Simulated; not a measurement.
# Magnetic state of NiC4N6 from several starts

Wanted: the moments of NiC4N6 and the energy of each order that was tried.

Calculated with an electronic-structure code; PBEsol with U = 6 eV on Ni d; plane-wave spin-polarised DFT, collinear, default PAW files, self-consistent single point.

## Step 1: The starting structure

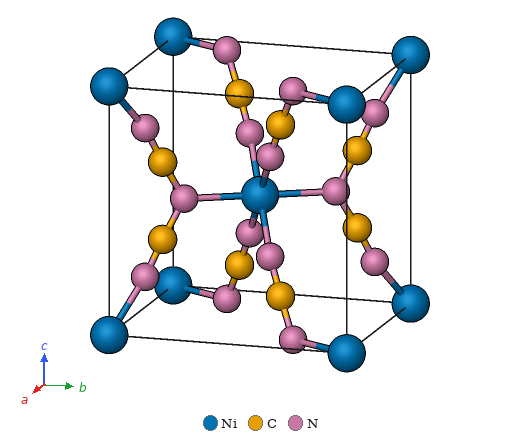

Start, viewed slightly off an axis; nickel blue, carbon orange, nitrogen pink. Some periodic images of atoms are drawn too.

Coordinates:

```cif
data_structure
_symmetry_space_group_name_H-M 'Pnnm'
_symmetry_Int_Tables_number 58
_cell_length_a 6.0492
_cell_length_b 7.0598
_cell_length_c 7.2698
_cell_angle_alpha 90.000
_cell_angle_beta 90.000
_cell_angle_gamma 90.000
_cell_volume 310.46
loop_
_atom_site_label
_atom_site_type_symbol
_atom_site_symmetry_multiplicity
_atom_site_Wyckoff_symbol
_atom_site_fract_x
_atom_site_fract_y
_atom_site_fract_z
_atom_site_occupancy
Ni1 Ni 2 a 0.50000 0.50000 0.50000 1
C1 C 8 h 0.74318 0.15554 0.65545 1
N1 N 4 g 0.82738 0.72728 0.00000 1
N2 N 8 h 0.79826 0.09684 0.20068 1
```

## Step 2: Run 1 (ferro ++)

The density is converged from the given moments; the state reached depends on that start.

All moments start parallel, the simplest order.

Input file input.yaml:

```yaml
crystal:
  lattice:
    - [6.049185, 0.0, 0.0]
    - [0.0, 7.059777, 0.0]
    - [0.0, 0.0, 7.269759]
  atoms:
    - { symbol: Ni, position: [0.5, 0.5, 0.5], spin: 2.0 }
    - { symbol: Ni, position: [0.0, 0.0, 0.0], spin: 2.0 }
    - { symbol: C, position: [0.743176, 0.155536, 0.655453] }
    - { symbol: C, position: [0.243176, 0.344464, 0.844547] }
    - { symbol: C, position: [0.743176, 0.155536, 0.344547] }
    - { symbol: C, position: [0.243176, 0.344464, 0.155453] }
    - { symbol: C, position: [0.756824, 0.655536, 0.155453] }
    - { symbol: C, position: [0.256824, 0.844464, 0.344547] }
    - { symbol: C, position: [0.256824, 0.844464, 0.655453] }
    - { symbol: C, position: [0.756824, 0.655536, 0.844547] }
    - { symbol: "N", position: [0.827377, 0.72728, 0.0] }
    - { symbol: "N", position: [0.327377, 0.77272, 0.5] }
    - { symbol: "N", position: [0.798256, 0.096838, 0.200681] }
    - { symbol: "N", position: [0.298256, 0.403162, 0.299319] }
    - { symbol: "N", position: [0.701744, 0.596838, 0.299319] }
    - { symbol: "N", position: [0.201744, 0.903162, 0.200681] }
    - { symbol: "N", position: [0.201744, 0.903162, 0.799319] }
    - { symbol: "N", position: [0.701744, 0.596838, 0.700681] }
    - { symbol: "N", position: [0.298256, 0.403162, 0.700681] }
    - { symbol: "N", position: [0.798256, 0.096838, 0.799319] }
    - { symbol: "N", position: [0.672623, 0.22728, 0.5] }
    - { symbol: "N", position: [0.172623, 0.27272, 0.0] }
magnetization:
  spin_polarized: true
kpoints:
  mp_grid: { grid: [4, 4, 4] }
hamiltonian:
  xc: pbesol
  hubbard:
    sites: [{ species: Ni, l: d, u_eff: 6.0 }]
    projectors: ortho-atomic
scf:
  occupations: { method: fermi_dirac, width: 0.1 }
checkpoint:
  write: ground.run
  compress: false
  write_wavefunctions: false
  write_every: 100000
```

Run with:

```bash
> dft run input.yaml --threads 16 --pin off --max-ram 30720MiB --backend cpu --events-out ev --progress --plain --runs-dir out
```

Numbers of over 12 decimals in the logs are rounded to 6 here.

Log:

```text
Engine: dft, aarch64-unknown-linux-gnu
Pseudopotentials: kind: paw
Pseudopotential: Ni, paw, valence charge 18, recommended cutoff 420 eV (normal), Ni.paw
Pseudopotential: C, paw, valence charge 4, recommended cutoff 420 eV (normal), C.paw
Pseudopotential: N, paw, valence charge 5, recommended cutoff 420 eV (normal), N.paw
Functional definition: PBEsol
  exchange = pbesol_x
  correlation = pbesol_c
Crystal: 22 atoms, lattice volume = 310.462 Å³
Basis set: ecut = 420 eV, 6075 PW (Γ)
Bands: 88, of which v1, the nominal top of the filled ones, is band 64 counted from 1 (63 counted from 0)
Symmetry: 8 space group operations
Space group: Pnnm (ITA 58), of the structure as read, at distance tolerance 6.8e-5 Å
Magnetic group: BNS 58.393 (UNI 491), of the structure as read, at distance tolerance 6.8e-5 Å
k-points: 27 of 64
Non-local potential: Ni, projectors of the file, l = 0: 3, l = 1: 2, l = 2: 3, l = 3: 1
Non-local potential: C, projectors of the file, l = 0: 2, l = 1: 2, l = 2: 1
Non-local potential: N, projectors of the file, l = 0: 2, l = 1: 2, l = 2: 1
PAW form: soft (Blöchl's): semilocal exchange-correlation on the pseudo side does not see the compensation charge
PAW frozen core: Ni, regenerated for the run's functional, and the local potential with it (the file was generated under x = pbe(κ = 0.804, μ = 0.219515), c = pbe(β = 0.066725))
PAW frozen core: C, regenerated for the run's functional, and the local potential with it (the file was generated under x = pbe(κ = 0.804, μ = 0.219515), c = pbe(β = 0.066725))
PAW frozen core: N, regenerated for the run's functional, and the local potential with it (the file was generated under x = pbe(κ = 0.804, μ = 0.219515), c = pbe(β = 0.066725))
PAW one-centre angular grid: Ni, 590 points (default); XC on 64 Gauss nodes
PAW one-centre angular grid: C, 110 points (default); XC on 64 Gauss nodes
PAW one-centre angular grid: N, 110 points (default); XC on 64 Gauss nodes
Initial density: superposition of atomic densities (chi_scale 0.1, normalization cell, long waves kept (reshape's long-wave potential 0.13 eV rms))
Starting moments: Σ|m| = 4 μB on 2 of 22 sites
Initial wavefunctions: pseudopotential atomic-orbital guess
Functional: x = pbesol(κ = 0.804, μ = 0.123457), c = pbesol(β = 0.046)
SCF iter   1: F=—  HF=-18133.823834 eV  |F-HF|=—  |Δ(HF+E_count)|=         —  Δρ=1.77e-1 (↑6.03e-2 ↓1.77e-1)  dr2=1.55e2  dr2_m=1.42e1  M=0.441 μB ∫|m|=0.590 μB  β_m=0.30  ethr=3.10e-3  ⟨swp⟩=6.5  Hψ=21072  notcnv=0  defer=2
preconditioner: auto → Kerker (q_TF=auto, 2.354 Å⁻¹)  [metal: Δε(μ)=0.009 eV  Ē_g=14.408 eV  σ=0.100 eV  W_gap=0.02  n_scr=72 (ndim 8)  ℏωp=22.3 eV  f_vac=0.130  D(μ)=14.89/eV (n_scr^D=144)]
spin=Collinear: Kerker preconditioning applied to the charge; magnetization (m = ρ↑ − ρ↓) channel mixes plain (no charge-response kernel on spin).
SCF iter   2: F=—  HF=-18117.577885 eV  |F-HF|=—  |Δ(HF+E_count)|=    1.62e1  Δρ=6.31e-2 (↑4.53e-2 ↓6.31e-2)  dr2=2.28e1  dr2_m=1.24e0  M=4.000 μB ∫|m|=4.127 μB  β_m=1.00  ethr=3.10e-3  ⟨swp⟩=3.4  Hψ=11041  notcnv=0  defer=840
preconditioner: auto → Resta (q_TF=auto, 2.354 Å⁻¹)  ε∞=3.7  [insulator: Δε(μ)=0.731 eV  Ē_g=13.520 eV  σ=0.100 eV  W_gap=0.93  n_scr=72 (ndim 8)  ℏωp=22.3 eV  f_vac=0.113  D(μ)=0.30/eV (n_scr^D=0)  ε∞_Penn≈3.7]
spin=Collinear: Resta preconditioning applied to the charge; magnetization (m = ρ↑ − ρ↓) channel mixes plain (no charge-response kernel on spin).
SCF iter   3: F=—  HF=-18113.492817 eV  |F-HF|=—  |Δ(HF+E_count)|=    4.09e0  Δρ=2.75e-2 (↑2.75e-2 ↓2.65e-2)  dr2=8.11e0  dr2_m=5.17e-2  M=3.996 μB ∫|m|=4.202 μB  β_m=0.30  ethr=3.10e-3  ⟨swp⟩=2.9  Hψ=9670  notcnv=0  defer=843
SCF iter   4: F=—  HF=-18112.214626 eV  |F-HF|=—  |Δ(HF+E_count)|=    1.28e0  Δρ=1.26e-2 (↑1.15e-2 ↓1.26e-2)  dr2=1.87e0  dr2_m=5.23e-3  M=3.999 μB ∫|m|=4.215 μB  β_m=1.00  ethr=3.10e-3  ⟨swp⟩=2.4  Hψ=8619  notcnv=0  defer=845
SCF iter   5: F=—  HF=-18112.496693 eV  |F-HF|=—  |Δ(HF+E_count)|=   2.82e-1  Δρ=1.17e-2 (↑4.63e-3 ↓1.17e-2)  dr2=3.86e-1  dr2_m=9.85e-2  M=4.000 μB ∫|m|=4.277 μB  β_m=1.00  ethr=1.46e-3  ⟨swp⟩=3.0  Hψ=7400  notcnv=0  defer=845
SCF iter   6: F=—  HF=-18112.981749 eV  |F-HF|=—  |Δ(HF+E_count)|=   4.85e-1  Δρ=4.83e-3 (↑2.23e-3 ↓4.83e-3)  dr2=1.30e-1  dr2_m=9.67e-3  M=4.000 μB ∫|m|=4.250 μB  β_m=1.00  ethr=3.01e-4  ⟨swp⟩=2.0  Hψ=7615  notcnv=0  defer=843
SCF iter   7: F=—  HF=-18113.307664 eV  |F-HF|=—  |Δ(HF+E_count)|=   3.26e-1  Δρ=2.83e-3 (↑1.36e-3 ↓2.83e-3)  dr2=6.34e-2  dr2_m=2.79e-3  M=4.000 μB ∫|m|=4.233 μB  β_m=0.30  ethr=1.01e-4  ⟨swp⟩=2.6  Hψ=6532  notcnv=0  defer=843
Mixer restart at iter 7: flushing history
spin-set hold released at iteration 7 (site moments contracting): the magnetisation degrees of freedom join the quasi-Newton model from the next iteration; the mixer history was flushed
SCF iter   8: F=—  HF=-18113.507716 eV  |F-HF|=—  |Δ(HF+E_count)|=   2.00e-1  Δρ=2.76e-3 (↑1.10e-3 ↓2.76e-3)  dr2=4.30e-2  dr2_m=5.15e-3  M=4.000 μB ∫|m|=4.227 μB  β_m=0.65  ethr=4.95e-5  ⟨swp⟩=1.9  Hψ=5124  notcnv=0  defer=843
SCF iter   9: F=—  HF=-18113.761906 eV  |F-HF|=—  |Δ(HF+E_count)|=   2.54e-1  Δρ=9.45e-4 (↑9.45e-4 ↓9.17e-4)  dr2=4.06e-3  dr2_m=1.46e-3  M=4.000 μB ∫|m|=4.199 μB  β_m=0.72  ethr=3.36e-5  ⟨swp⟩=2.2  Hψ=8791  notcnv=0  defer=839
[...]
SCF iter  13: F=—  HF=-18113.764524 eV  |F-HF|=—  |Δ(HF+E_count)|=   1.34e-4  Δρ=1.51e-4 (↑1.02e-4 ↓1.51e-4)  dr2=1.00e-4  dr2_m=4.98e-6  M=4.000 μB ∫|m|=4.182 μB  β_m=0.86  ethr=3.59e-8  ⟨swp⟩=2.4  Hψ=7528  notcnv=0  defer=843
SCF iter  14: F=—  HF=-18113.764575 eV  |F-HF|=—  |Δ(HF+E_count)|=   5.05e-5  Δρ=5.92e-5 (↑2.47e-5 ↓5.92e-5)  dr2=6.58e-6  dr2_m=2.29e-6  M=4.000 μB ∫|m|=4.181 μB  β_m=0.93  ethr=3.59e-8  ⟨swp⟩=2.5  Hψ=7496  notcnv=0  defer=843
SCF iter  15: F=—  HF=-18113.764629 eV  |F-HF|=—  |Δ(HF+E_count)|=   5.45e-5  Δρ=4.73e-5 (↑2.44e-5 ↓4.73e-5)  dr2=8.90e-6  dr2_m=1.05e-6  M=4.000 μB ∫|m|=4.181 μB  β_m=0.97  ethr=5.14e-9  ⟨swp⟩=2.5  Hψ=7848  notcnv=0  defer=843
SCF iter  16: F=—  HF=-18113.764665 eV  |F-HF|=—  |Δ(HF+E_count)|=   3.60e-5  Δρ=2.50e-5 (↑1.86e-5 ↓2.50e-5)  dr2=3.80e-6  dr2_m=3.14e-7  M=4.000 μB ∫|m|=4.181 μB  β_m=0.98  ethr=5.14e-9  ⟨swp⟩=2.5  Hψ=7868  notcnv=0  defer=843
SCF iter  17: F=—  HF=-18113.764674 eV  |F-HF|=—  |Δ(HF+E_count)|=   9.06e-6  Δρ=1.26e-5 (↑8.30e-6 ↓1.26e-5)  dr2=4.88e-7  dr2_m=8.45e-8  M=4.000 μB ∫|m|=4.181 μB  β_m=0.99  ethr=2.97e-9  ⟨swp⟩=2.5  Hψ=7228  notcnv=0  defer=843
SCF iter  18: F=—  HF=-18113.764675 eV  |F-HF|=—  |Δ(HF+E_count)|=   1.10e-6  Δρ=7.44e-6 (↑3.17e-6 ↓7.44e-6)  dr2=1.29e-7  dr2_m=3.20e-8  M=4.000 μB ∫|m|=4.181 μB  β_m=1.00  ethr=3.81e-10  ⟨swp⟩=2.5  Hψ=7575  notcnv=0  defer=843
SCF iter  19: F=—  HF=-18113.764676 eV  |F-HF|=—  |Δ(HF+E_count)|=   1.95e-7  Δρ=5.22e-6 (↑3.22e-6 ↓5.22e-6)  dr2=1.97e-7  dr2_m=8.42e-9  M=4.000 μB ∫|m|=4.181 μB  β_m=0.96  ethr=7.81e-11  ⟨swp⟩=3.0  Hψ=11487  notcnv=0
SCF iter  20: F=-18113.764676 eV  HF=-18113.764676 eV  |F-HF|=8.40e-10  |Δ(HF+E_count)|=   3.15e-8  Δρ=1.41e-6 (↑7.16e-7 ↓1.41e-6)  dr2=8.74e-9  dr2_m=8.62e-10  M=4.000 μB ∫|m|=4.181 μB  ethr=7.81e-11  ⟨swp⟩=1.2  Hψ=12028  notcnv=0
SCF 1 converged in 20 iterations: F = -18113.764676 eV  dr2 = 8.74e-9
  greatest PAW one-centre occupation: 1.002 electrons in one spin orbital (limit 2), on the Ni atom at site 1 (counted from 0), in its partial waves of l = 1
Symmetry: 4 space group operations
k-points: 30 of 64
Initial density: read from a saved state, or passed on in memory by an earlier SCF of this step, an earlier step, the calling program or the single point that the run made first
Starting moments: Σ|m| = 4 μB on 2 of 22 sites; this step starts from the density that it was given
Initial wavefunctions: those read from a saved state, or passed on in memory by an earlier step or the calling program
iter 1 solved again at ethr=6.87e-12 eV; its pass at ethr=7.81e-7 eV (dr2=8.80e-9 eV) is discarded
SCF iter   1: F=—  HF=-18113.764676 eV  |F-HF|=—  |Δ(HF+E_count)|=         —  Δρ=1.40e-6 (↑7.22e-7 ↓1.40e-6)  dr2=8.81e-9  dr2_m=8.52e-10  M=4.000 μB ∫|m|=4.181 μB  ethr=6.87e-12  ⟨swp⟩=1.0  Hψ=27723  notcnv=0
preconditioner: auto → Resta (q_TF=auto, 2.354 Å⁻¹)  ε∞=3.8  [insulator: Δε(μ)=3.108 eV  Ē_g=13.410 eV  σ=0.100 eV  W_gap=1.00  n_scr=72 (ndim 8)  ℏωp=22.3 eV  f_vac=0.226  D(μ)=0.00/eV (n_scr^D=0)  ε∞_Penn≈3.8]
spin=Collinear: Resta preconditioning applied to the charge; magnetization (m = ρ↑ − ρ↓) channel mixes plain (no charge-response kernel on spin).
an SCF along what the orbitals of the run's state read of its open shells (or to have them read: on a GPU, or by another smearing), with 4 of the crystal's symmetry operations given up (30 k-points in place of 27), reached no lower state that the run goes on to. This is no proof of a minimum
SCF converged after 20 iterations
Magnetization: 4.0000 μB (66.0000 up, 62.0000 down)
Absolute magnetization: 4.1811 μB (∫|ρ↑−ρ↓|, with the PAW one-centre terms)
Spin contamination: 0.0080 ħ² per cell (⟨S²⟩ above its minimum at these occupations)
Per-site moments (μB) at R_I (Å): [(1.685180, 0.833732), (1.685180, 0.833732), (0.00159162, 0.483978), (0.00159162, 0.483978), (0.00159162, 0.483978), (0.00159162, 0.483978), (0.00159162, 0.483978), (0.00159162, 0.483978), (0.00159162, 0.483978), (0.00159162, 0.483978), (0.018666, 0.540332), (0.018666, 0.540332), (0.023513, 0.483978), (0.023513, 0.483978), (0.023513, 0.483978), (0.023513, 0.483978), (0.023513, 0.483978), (0.023513, 0.483978), (0.023513, 0.483978), (0.023513, 0.483978), (0.018666, 0.540332), (0.018666, 0.540332)]
Free energy (F): -18113.764676 eV
Harris-Foulkes:  -18113.764676 eV  (|F-HF|=8.40e-10)
Internal energy: -18113.764675 eV  (E = F + TS)
E sigma→0 (E₀):  -18113.764675 eV
Entropy (-TS):   -0.000000 eV (-0.000 meV/atom)
Fermi energy:    3.067715 eV
--- Per-component energies (eV) ---
  E_band       = -1766.158027
  E_kinetic    = 2803.173293
  E_local      = -18149.493469  (includes V_loc(G=0)·N_el)
  E_nonlocal   = 2063.561672
  E_hartree    = 7222.362659
  E_xc         = -1227.509373
  E_vxc        = -1554.256141  (∫ρ·V_xc dr)
  E_hubbard    = 2.096807  (on-site DFT+U / exact-exchange correction)
  E_vhub       = -45.439150  (the Hubbard potential's part of the band-sum identity)
  E_paw        = -5425.001443  (= ΣΔE_a)
  E_vpaw       = -1328.419548  (= ΣTr[D̂ρ^β])
  E_aug_tail   = 0.002190  (compensation charges beyond the density's cutoff)
  E_ewald      = -5403.857579
  E_core_change = 0.900568  (= ΣΔE_core)
  E_smearing   = -0.000000  (= −TS)
  E_closure    = -0.000000  (closes the sum)
  Σ components = -18113.764676   (vs F -18113.764676, Δ=0.00e0)
Occupation matrices written to <dir>
```

Wall time 19 s (16 threads of Arm Neoverse V2, shared host); peak memory 4.3 GiB; 4.6 min of CPU time.

Reading the cycles: dr2 is the Hartree energy of the density residual (eV), the measure of convergence; HF is the Harris–Foulkes estimate of the energy, which meets the free energy F at convergence.

Site moment by atom:

| atom | site moment (μB) |
| --- | --- |
| Ni1 | 1.69 |
| Ni2 | 1.69 |
| C3 | 0.00 |
| C4 | 0.00 |
| C5 | 0.00 |
| C6 | 0.00 |
| C7 | 0.00 |
| C8 | 0.00 |
| C9 | 0.00 |
| C10 | 0.00 |
| N11 | 0.02 |
| N12 | 0.02 |
| N13 | 0.02 |
| N14 | 0.02 |
| N15 | 0.02 |
| N16 | 0.02 |
| N17 | 0.02 |
| N18 | 0.02 |
| N19 | 0.02 |
| N20 | 0.02 |
| N21 | 0.02 |
| N22 | 0.02 |

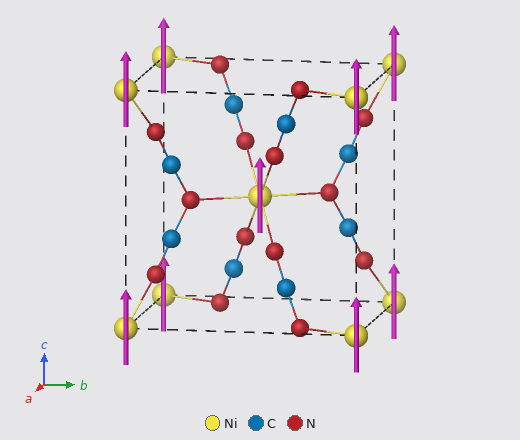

Site moment as arrows, the longest 1.69 μB. Up and down stand for the sign. Arrows give size and sign along the axis of quantisation, drawn up and down the page. Some periodic images of atoms are drawn too.

The run ends ferromagnetic, with moments up to 1.69 μB.

(Part 1 of 2 ends here.)

[Logs and program files are shortened in this print: banners, set-up blocks, solver, clock and traceback lines can be left out without a mark of their own.]

[Logs are printed without paths, hosts, clocks, repeated set-up lines and the standing remarks that a program may print on its own settings, such as how far it seeks lower states.]

[Hosts, paths, dates, database ids (printed as entryN), source tags and the programs' standing remarks are cut or masked in the printed files.]

[Where a cell is said to come from a database of computed structures, the database is the Materials Project.]
